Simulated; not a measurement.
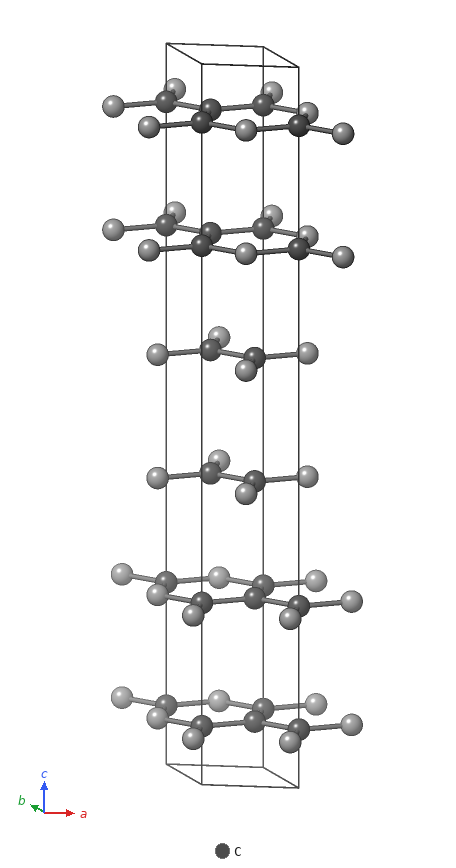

The crystal in a ball-and-stick representation, seen slightly off an axis. One conventional unit cell is framed, with atoms on its boundary repeated. Every bond is drawn to its end, so some atoms lie outside the box, in fainter colours. Cell: a = 2.450 Å, b = 2.450 Å, c = 18.468 Å, α = 90.00°, β = 90.00°, γ = 120.00°.

What is this?

- The element is carbon.
- The lattice is rhombohedral (trigonal R) and the space group R-3m (No. 166).
- The cell holds twelve atoms.
- The coordination shell of C holds three C in a trigonal planar arrangement at about 1.4 Å.
- The bonds build C layers parallel to (001).

It goes back to a structure as deposited in the Crystallography Open Database. It was relaxed with DFT PBE+D3(BJ), scalar-relativistic, plane waves, PAW under a constraint or pressure on the cell, so some stress remains.

At this level of theory the cell isn't at rest (compressed, at 8 GPa), so its distances can differ from those at equilibrium, the more so the softer the solid.

Time and hardware: the PBE+D3(BJ) cell relaxation behind this (4 atoms in its input) took 73 s of wall time on one thread of AMD EPYC 9R45 (Zen 5), with a peak memory of 0.57 GiB. The host was shared, so the time is rough. The program was a development build.
